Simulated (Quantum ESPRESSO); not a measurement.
# F K-edge XANES of CaF2 (Fluorite, Fm-3m)

What does one-electron theory with a core hole give for the F K edge of CaF2 (Fluorite, Fm-3m)?

Method: X-ray absorption near-edge structure, plane-wave PAW PBE, one-electron final states by a Lanczos continued fraction, in Quantum ESPRESSO 7.5.

## (1) Set-up

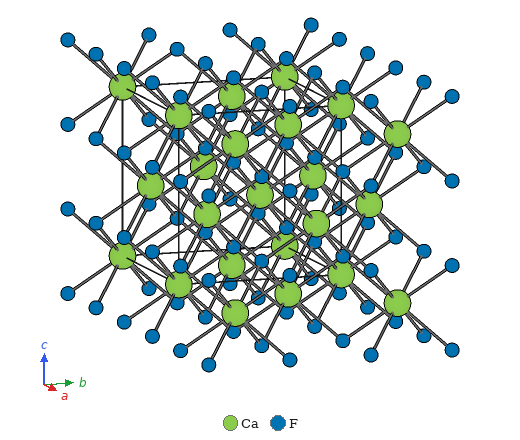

The cell as given, slightly off an axis (calcium green, fluorine blue). 2×1×1 cells are drawn. This picture shows the conventional cell, with its axes. Some periodic images of atoms are drawn too.

## (2) Ground state of the crystal

The ground state comes first: it tells whether the system has a gap, which decides how the excited electron is treated.

scf.in reads:

```
&control
   calculation='scf', prefix='x', pseudo_dir='../pp', outdir='tmp', tprnfor=.true.
/
&system
   ibrav=0, nat=3, ntyp=3, nbnd=16
   ecutwfc=57, ecutrho=360
   occupations='smearing', smearing='mv', degauss=0.015
/
&electrons
   conv_thr=3.0e-08, electron_maxstep=120
   mixing_beta=0.5
/
ATOMIC_SPECIES
Ca 1.0 Ca.pbe-spn-kjpaw.UPF
F3 1.0 F.pbe-n-kjpaw.UPF
F 1.0 F.pbe-n-kjpaw.UPF
CELL_PARAMETERS angstrom
  0.00000000 2.73100000 2.73100000
  2.73100000 0.00000000 2.73100000
  2.73100000 2.73100000 0.00000000
ATOMIC_POSITIONS crystal
Ca   0.00000000 0.00000000 0.00000000
F3   0.75000000 0.75000000 0.75000000
F    0.25000000 0.25000000 0.25000000
K_POINTS automatic
8 8 8 0 0 0
```

Ca.pbe-spn-kjpaw.ld1.in reads:

```
&input
   title='Ca', zed=20., rel=1, iswitch=3, dft='PBE',
   config='[Ar] 4s2 4p0 3d-1'
/
&inputp
   file_pseudopw='Ca.pbe-spn-kjpaw.UPF', author='',
   lpaw=.true.,
   pseudotype=3,
   lloc=-1,
   rcloc=1.5,
   which_augfun='PSQ',
   rmatch_augfun_nc=.true.,
   nlcc=.true.,
   new_core_ps=.true.,
   rcore=1.0,
   tm=.true.,
   lgipaw_reconstruction=.true., use_paw_as_gipaw=.true.
/
6
3S  1  0  2.00  0.00  1.20  1.30  0.0
4S  2  0  2.00  0.00  1.20  1.30  0.0
3P  2  1  6.00  0.00  1.40  1.60  0.0
4P  3  1  0.00  0.00  1.40  1.60  0.0
3D  3  2  0.00  0.05  1.20  1.70  0.0
3D  3  2  0.00  1.00  1.20  1.70  0.0
```

F.pbe-n-kjpaw.ld1.in reads:

```
&input
   title='F', zed=9., rel=1, iswitch=3, dft='PBE',
   config='[He] 2s2 2p5'
/
&inputp
   file_pseudopw='F.pbe-n-kjpaw.UPF', author='',
   lpaw=.true.,
   pseudotype=3,
   lloc=-1,
   rcloc=0.9,
   which_augfun='PSQ',
   rmatch_augfun_nc=.true.,
   nlcc=.true.,
   new_core_ps=.true.,
   rcore=0.7,
   tm=.true.,
   lgipaw_reconstruction=.true., use_paw_as_gipaw=.true.
/
4
2S  1  0  2.00  0.00  1.00  1.30  0.0
2S  1  0  0.00  0.40  1.00  1.30  0.0
2P  2  1  5.00  0.00  0.90  1.40  0.0
2P  2  1  0.00  0.15  0.90  1.40  0.0
```

The run is started by

```bash
OMP_NUM_THREADS=1 mpirun --oversubscribe --bind-to none -np 4 pw.x -nk 4 -in scf.in > scf.out
```

The log of the run:

```text
     [... banner and references ...]
using ibrav=0 with symmetry is DISCOURAGED, use correct ibrav instead

     G-vector sticks info
     --------------------

     Using Slab Decomposition

     bravais-lattice index     =            0
     lattice parameter (alat)  =       7.2985  a.u.
     unit-cell volume          =     274.9107 (a.u.)^3
     number of atoms/cell      =            3
     number of atomic types    =            3
     number of electrons       =        24.00
     number of Kohn-Sham states=           16
     kinetic-energy cutoff     =      57.0000  Ry
     charge density cutoff     =     360.0000  Ry
     scf convergence threshold =      3.0E-08
     mixing beta               =       0.5000
     number of iterations used =            8  plain     mixing
     Exchange-correlation= SLA  PW   PBX  PBC
                           (   1   4   3   4   0   0   0)

     celldm(1)=   7.298533  celldm(2)=   0.000000  celldm(3)=   0.000000
     celldm(4)=   0.000000  celldm(5)=   0.000000  celldm(6)=   0.000000

     crystal axes: (cart. coord. in units of alat)
               a(1) = (   0.000000   0.707107   0.707107 )
               a(2) = (   0.707107   0.000000   0.707107 )
               a(3) = (   0.707107   0.707107   0.000000 )

     reciprocal axes: (cart. coord. in units 2 pi/alat)
               b(1) = ( -0.707107  0.707107  0.707107 )
               b(2) = (  0.707107 -0.707107  0.707107 )
               b(3) = (  0.707107  0.707107 -0.707107 )

     PseudoPot. #1 for Ca:     Pseudo is Projector augmented-wave + core cor, Zval = 10.0

     ../pp/F.pbe-n-kjpaw.UPF
     Pseudo is Projector augmented-wave + core cor, Zval =  7.0
     Shape of augmentation charge: PSQ
     Using radial grid of 1105 points,  4 beta functions with:
                l(1) =   0
                l(2) =   0
                l(3) =   1
                l(4) =   1
     Q(r) pseudized with 0 coefficients

     ../pp/F.pbe-n-kjpaw.UPF
     Pseudo is Projector augmented-wave + core cor, Zval =  7.0
     Shape of augmentation charge: PSQ
     Using radial grid of 1105 points,  4 beta functions with:
                l(1) =   0
                l(2) =   0
                l(3) =   1
                l(4) =   1
     Q(r) pseudized with 0 coefficients

     atomic species   valence    mass     pseudopotential
     Ca               10.00     1.00000     Ca( 1.00)
     F3                7.00     1.00000     F ( 1.00)
     F                 7.00     1.00000     F ( 1.00)

     24 Sym. Ops. (no inversion) found

   Cartesian axes

     site n.     atom                  positions (alat units)
         1        Ca     tau(   1) = (   0.0000000   0.0000000   0.0000000  )
         2        F3     tau(   2) = (   1.0606602   1.0606602   1.0606602  )
         3        F      tau(   3) = (   0.3535534   0.3535534   0.3535534  )

     number of k points=    29  Marzari-Vanderbilt smearing, width (Ry)=  0.0150
                       cart. coord. in units 2pi/alat
        k(    1) = (   0.0000000   0.0000000   0.0000000), wk =   0.0039062
        k(    2) = (   0.0883883   0.0883883  -0.0883883), wk =   0.0312500
        k(    3) = (   0.1767767   0.1767767  -0.1767767), wk =   0.0312500
        k(    4) = (   0.2651650   0.2651650  -0.2651650), wk =   0.0312500
        k(    5) = (  -0.3535534  -0.3535534   0.3535534), wk =   0.0156250
[...]
k(   27) = (   0.0000000  -0.3535534   0.5303301), wk =   0.0937500
        k(   28) = (  -0.7071068   0.1767767  -0.0000000), wk =   0.0468750
        k(   29) = (  -0.7071068   0.3535534   0.0000000), wk =   0.0234375

     Dense  grid:    31775 G-vectors     FFT dimensions: (  45,  45,  45)

     Smooth grid:    16049 G-vectors     FFT dimensions: (  36,  36,  36)

     Initial potential from superposition of free atoms

     starting charge      23.9951, renormalised to      24.0000
[...]
ethr =  8.55E-10,  avg # of iterations =  6.5

     total energy              =    -252.80305044 Ry
     estimated scf accuracy    <       0.00000061 Ry

     iteration # 10     ecut=    57.00 Ry     beta= 0.50
     Davidson diagonalization with overlap
     ethr =  8.55E-10,  avg # of iterations =  3.0

     total energy              =    -252.80305050 Ry
     estimated scf accuracy    <       0.00000004 Ry

     iteration # 11     ecut=    57.00 Ry     beta= 0.50
     Davidson diagonalization with overlap
     ethr =  1.61E-10,  avg # of iterations =  5.4

     End of self-consistent calculation

          k = 0.0000 0.0000 0.0000 (  1989 PWs)   bands (ev):

   -32.6607 -16.5491 -15.7798 -13.5966 -13.5966 -13.5966   1.2766   1.2766
     1.2766   3.1249   3.1249   3.1249  10.6702  12.5519  12.5519  14.6060

          k = 0.0884 0.0884-0.0884 (  1995 PWs)   bands (ev):

   -32.6559 -16.5889 -15.8193 -13.6027 -13.6027 -13.5281   1.3463   1.3463
     1.4028   2.9454   3.0540   3.0540  11.0699  12.5843  12.5843  14.4594

          k = 0.1768 0.1768-0.1768 (  1997 PWs)   bands (ev):

   -32.6442 -16.6564 -15.9467 -13.6174 -13.6174 -13.3557   1.5303   1.5303
[...]
k = 0.2652 0.2652-0.2652 (  2006 PWs)   bands (ev):

[...]
k =-0.3536-0.3536 0.3536 (  2006 PWs)   bands (ev):

[...]
k = 0.1768 0.0000 0.0000 (  2005 PWs)   bands (ev):

[...]
k = 0.2652 0.0884-0.0884 (  1992 PWs)   bands (ev):

[...]
k = 0.3536 0.1768-0.1768 (  1992 PWs)   bands (ev):

[...]
k =-0.2652-0.4419 0.4419 (  1993 PWs)   bands (ev):

[...]
k =-0.1768-0.3536 0.3536 (  1998 PWs)   bands (ev):

[...]
k =-0.0884-0.2652 0.2652 (  1992 PWs)   bands (ev):

[...]
k = 0.0000-0.1768 0.1768 (  1985 PWs)   bands (ev):

[...]
k = 0.3536 0.0000 0.0000 (  1996 PWs)   bands (ev):

[...]
k = 0.4419 0.0884-0.0884 (  2001 PWs)   bands (ev):

[...]
k =-0.1768-0.5303 0.5303 (  2002 PWs)   bands (ev):

[...]
k = 0.0000-0.3536 0.3536 (  2005 PWs)   bands (ev):

[...]
k = 0.5303-0.0000 0.0000 (  2004 PWs)   bands (ev):

[...]
k = 0.0000-0.5303 0.5303 (  2003 PWs)   bands (ev):

[...]
k =-0.7071 0.0000 0.0000 (  2012 PWs)   bands (ev):

[...]
k = 0.3536 0.1768 0.0000 (  2000 PWs)   bands (ev):

[...]
k =-0.1768-0.3536 0.5303 (  1994 PWs)   bands (ev):

[...]
k =-0.1768-0.5303 0.7071 (  1996 PWs)   bands (ev):

[...]
k =-0.0884-0.4419 0.6187 (  1996 PWs)   bands (ev):

[...]
k = 0.0000-0.3536 0.5303 (  2004 PWs)   bands (ev):

[...]
k =-0.7071 0.1768-0.0000 (  2004 PWs)   bands (ev):

[...]
1.9042   2.8118   3.0546   3.3425  11.6502  12.9987  13.3157  13.8480

          k =-0.7071 0.3536 0.0000 (  1984 PWs)   bands (ev):

   -32.6166 -16.5343 -16.5343 -13.7023 -13.2616 -13.2616   1.1297   1.2525
     2.3400   2.3400   3.1031   3.2909  11.8295  13.1290  13.3148  13.3148

     the Fermi energy is     7.0190 ev

!    total energy              =    -252.80305051 Ry
     total all-electron energy =     -1760.899510 Ry
     estimated scf accuracy    <       0.00000003 Ry
     smearing contrib. (-TS)   =       0.00000000 Ry
     internal energy E=F+TS    =    -252.80305051 Ry

     The total energy is F=E-TS. E is the sum of the following terms:
     one-electron contribution =     -65.10381404 Ry
     hartree contribution      =      46.27189498 Ry
     xc contribution           =     -31.57401987 Ry
     ewald contribution        =    -120.05197736 Ry
     one-center paw contrib.   =     -82.34513422 Ry

     convergence has been achieved in  11 iterations

     Forces acting on atoms (cartesian axes, Ry/au):

     atom    1 type  1   force =    -0.00000000    0.00000000   -0.00000000
     atom    2 type  2   force =     0.00000000    0.00000000    0.00000000
     atom    3 type  3   force =     0.00000000   -0.00000000   -0.00000000

     Total force =     0.000000     Total SCF correction =     0.000000

     XML data file, charge density, pseudopotentials, collected wavefunctions

=------------------------------------------------------------------------------=
   JOB DONE.
=------------------------------------------------------------------------------=
```

Elapsed: 10 s, on 4 MPI ranks of Arm Neoverse V1, shared host; peak memory 0.09 GiB.

Absorbing atoms carry a label of their own (element plus a letter or digit), as the spectrum program needs them as separate species.

The mesh shows a gap of 7.29 eV, so the hole is first treated in a charged cell, without the excited electron.

## (3) Spectrum without a core hole, F atom 2

This cheap baseline ignores the attraction of the hole: it shows the absorber's empty states as they are in the ground state.

The absorber has 4 Ca at 2.37 Å (tetrahedral, site symmetry -43m).

xspectra.in reads:

```
&input_xspectra
   calculation='xanes_dipole', edge='K'
   prefix='x', outdir='tmp', xiabs=2, xe0=7.0258
   xonly_plot=.false., x_save_file='xanes.sav'
   xniter=3000, xcheck_conv=20, xerror=0.005
   xcoordcrys=.false., xepsilon(1)=1, xepsilon(2)=0, xepsilon(3)=0
/
&plot
   xnepoint=413, xemin=-10, xemax=45, terminator=.true., cut_occ_states=.true.
   xgamma=0.4
/
&pseudos
   filecore='../F.wfc'
/
&cut_occ
   cut_desmooth=0.1, cut_stepl=0.05, cut_stepu=0.05, cut_ierror=1e-5
/
7 7 7 0 0 0
```

The run is started by

```bash
OMP_NUM_THREADS=1 mpirun --oversubscribe --bind-to none -np 4 xspectra.x -nk 4 -in xspectra.in > xspectra.out
```

The log of the run:

```text
     [... banner and references ...]
Reading input_file

     calculation: xanes_dipole

     xepsilon  [cartesian coordinates]:   1.000000   0.000000   0.000000

     xonly_plot: FALSE
        => complete calculation: Lanczos + spectrum plot

     filecore (core-wavefunction file): ../F.wfc

     main plot parameters:
        cut_occ_states: TRUE
        gamma_mode:  constant
        -> using xgamma [eV]:  0.40
        xemin [eV]: -10.00
        xemax [eV]:  45.00
        xnepoint:  413
        xe0 [eV]:   7.025800 (energy zero read in input file)

[...]
Results of STEP 1 successfully written in x_save_file
     x_save_file name:
     ->  xanes.sav
     x_save_file version:  2

     ... End STEP 1 ...

     ... Begin STEP 2 ...

     The spectrum is calculated using the following parameters:
        xe0 [eV]:    7.0258
        the occupied states are elimintate from the spectrum
        xemin [eV]: -10.00
        xemax [eV]:  45.00
        xnepoint:  413
        constant broadening parameter [eV]:    0.400
        Core level energy [eV]:  -696.7
         (from electron binding energy of neutral atoms in X-ray data booklet)

     Cross-section successfully written in xanes.dat

     ... End STEP 2 ...

                                END JOB XSpectra
```

Run time: 31 s. Hardware: 4 MPI ranks; peak memory 0.08 GiB.

The F K spectrum, F atom 2, no core hole (energy from the lowest empty level; intensity scaled to a mean of 1 over the first 20 eV; the points at xe0, where the cut of filled states can leave a spike, are interpolated):

```
E (eV)  intensity
  -2.0       0.05
  -0.5       0.12
   1.0       0.95
   2.5       1.03
   4.0       1.86
   5.5       0.64
   7.0       1.03
   8.5       1.03
  10.0       1.44
  11.5       0.97
  13.0       0.64
  14.5       0.86
  16.0       0.82
  17.5       1.06
  19.0       0.77
  20.5       0.58
  22.0       0.31
  23.5       0.35
  25.0       0.46
  26.5       0.59
  28.0       0.95
  29.5       1.16
  31.0       0.72
```

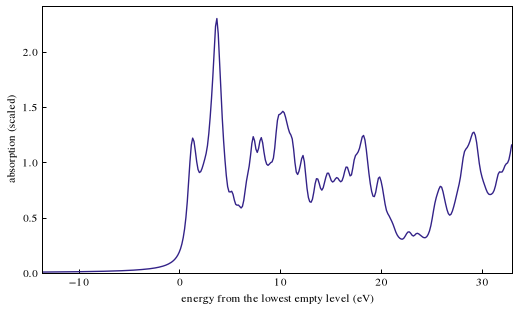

The F K edge, F atom 2, no core hole: main maxima at 3.7, 10.3 and 18.3 eV.

Main maxima below 24 eV (height): 1.3 eV (1.22), 3.7 eV (2.30), 7.3 eV (1.23), 8.1 eV (1.22), 10.3 eV (1.46) and 18.3 eV (1.24). A K edge sees empty p states on the absorber.

## (4) Another broadening

The final state's lifetime shortens with energy, so measured features broaden above the edge; the saved Lanczos coefficients are redrawn with a width that grows.

xspectra_plot.in reads:

```
&input_xspectra
   calculation='xanes_dipole', edge='K'
   prefix='x', outdir='tmp', xiabs=2, xe0=7.0258
   xonly_plot=.true., x_save_file='xanes.sav'
   xniter=3000, xcheck_conv=20, xerror=0.005
   xcoordcrys=.false., xepsilon(1)=1, xepsilon(2)=0, xepsilon(3)=0
/
&plot
   xnepoint=413, xemin=-10, xemax=45, terminator=.true., cut_occ_states=.true.
   gamma_mode='variable', gamma_energy(1)=4, gamma_energy(2)=25, gamma_value(1)=0.3, gamma_value(2)=2.5
/
&pseudos
   filecore='../F.wfc'
/
&cut_occ
   cut_desmooth=0.1, cut_stepl=0.05, cut_stepu=0.05, cut_ierror=1e-5
/
7 7 7 0 0 0
```

The run is started by

```bash
OMP_NUM_THREADS=1 xspectra.x -in xspectra_plot.in > xspectra_plot.out
```

The log of the run:

```text
     [... banner and references ...]
Reading input_file
     -------------------------------------------------------------------------

     calculation: xanes_dipole

     xonly_plot: TRUE
        => only the spectrum plot

     main plot parameters:
        cut_occ_states: TRUE
        gamma_mode:  variable
        -> first, constant up to point ( 4.00, 0.30) [eV]
        -> then, linear up to point (25.00, 2.50) [eV]
        -> finally, constant up to xemax
        xemin [eV]: -10.00
        xemax [eV]:  45.00
        xnepoint:  413
[...]
xemin [eV]: -10.00
        xemax [eV]:  45.00
        xnepoint:  413
        energy-dependent broadening parameter:
         -> first, constant up to point ( 4.00, 0.30) [eV]
         -> then, linear up to point (25.00, 2.50) [eV]
         -> finally, constant up to xemax
        Core level energy [eV]:  -696.7
         (from electron binding energy of neutral atoms in X-ray data booklet)

     Cross-section successfully written in xanes.dat

     -------------------------------------------------------------------------
                                END JOB XSpectra
     -------------------------------------------------------------------------
[key lines of the parts left out:]
Fermi level [eV]:   3.3813
```

Run time: 3.7 s. Hardware: 1 MPI rank; peak memory 0.05 GiB.

With a Lorentzian half width 0.3 eV up to 4 eV, rising linearly to 2.5 eV at 25 eV (counted from xe0, 3.6 eV below the zero used here), the maxima are 1.3 eV (1.30), 3.6 eV (1.88) and 10.1 eV (1.19).

## (5) Supercell without a hole, the energy reference

The photon energy needs a difference of total energies, so the cell and mesh of the coming hole run are first run without a hole.

scf.in reads:

```
&control
   calculation='scf', prefix='x', pseudo_dir='../pp', outdir='tmp', tprnfor=.true.
/
&system
   ibrav=0, nat=12, ntyp=2, nbnd=52
   ecutwfc=57, ecutrho=360
   occupations='fixed'
/
&electrons
   conv_thr=1.2e-07, electron_maxstep=120
   mixing_beta=0.5
/
ATOMIC_SPECIES
Ca 1.0 Ca.pbe-spn-kjpaw.UPF
F 1.0 F.pbe-n-kjpaw.UPF
CELL_PARAMETERS angstrom
  0.00000000 -5.46200000 0.00000000
  -5.46200000 0.00000000 0.00000000
  0.00000000 0.00000000 -5.46200000
ATOMIC_POSITIONS crystal
Ca   0.00000000 0.00000000 0.00000000
Ca   0.50000000 0.00000000 0.50000000
Ca   0.00000000 0.50000000 0.50000000
Ca   0.50000000 0.50000000 0.00000000
F    0.25000000 0.25000000 0.25000000
F    0.75000000 0.25000000 0.75000000
F    0.25000000 0.75000000 0.75000000
F    0.75000000 0.75000000 0.25000000
F    0.75000000 0.75000000 0.75000000
F    0.25000000 0.75000000 0.25000000
F    0.75000000 0.25000000 0.25000000
F    0.25000000 0.25000000 0.75000000
K_POINTS automatic
4 4 4 0 0 0
```

The run is started by

```bash
OMP_NUM_THREADS=1 mpirun --oversubscribe --bind-to none -np 4 pw.x -nk 4 -in scf.in > scf.out
```

The log of the run:

```text
     [... banner and references ...]
[banner, memory and clock lines left out]
Found identity + ( -0.5000  0.0000 -0.5000) symmetry
     This is a supercell, fractional translations are disabled
     using ibrav=0 with symmetry is DISCOURAGED, use correct ibrav instead

     G-vector sticks info

     bravais-lattice index     =            0
     lattice parameter (alat)  =      10.3217  a.u.
     unit-cell volume          =    1099.6429 (a.u.)^3
     number of atoms/cell      =           12
[...]
atom    2 type  1   force =    -0.00000000   -0.00000000   -0.00000000
     atom    3 type  1   force =    -0.00000000   -0.00000000   -0.00000000
[...]
atom   11 type  2   force =     0.00000014   -0.00000014    0.00000014
     atom   12 type  2   force =     0.00000014    0.00000014   -0.00000014

     Total force =     0.000001     Total SCF correction =     0.000012
     SCF correction compared to forces is large: reduce conv_thr to get better values

     XML data file, charge density, pseudopotentials, collected wavefunctions
[key lines of the parts left out:]
!    total energy              =   -1011.21220273 Ry
convergence has been achieved in  15 iterations
```

The job ended after 64 s (4 MPI ranks; peak memory 0.26 GiB).

Reference energy: -95833.033 eV with the cores included.

(Part 1 of 4 ends here.)

[Banner, clock and machine lines of the logs are left out without a mark of their own.]

[Logs are printed without paths, hosts, clocks, repeated set-up lines and the standing remarks that a program may print on its own settings, such as how far it seeks lower states.]

[Hosts, paths, dates, database ids (printed as entryN), source tags and the programs' standing remarks are cut or masked in the printed files.]

[Lists of maxima count a maximum above −3 eV only where it reaches 4 % of the highest in the window and stands out from its surroundings by 2 % of it (1.5 % where it reaches 55 %); shoulders and weaker maxima are passed over, and of the rest the first, up to two pre-edge ones and the few strongest are named.]
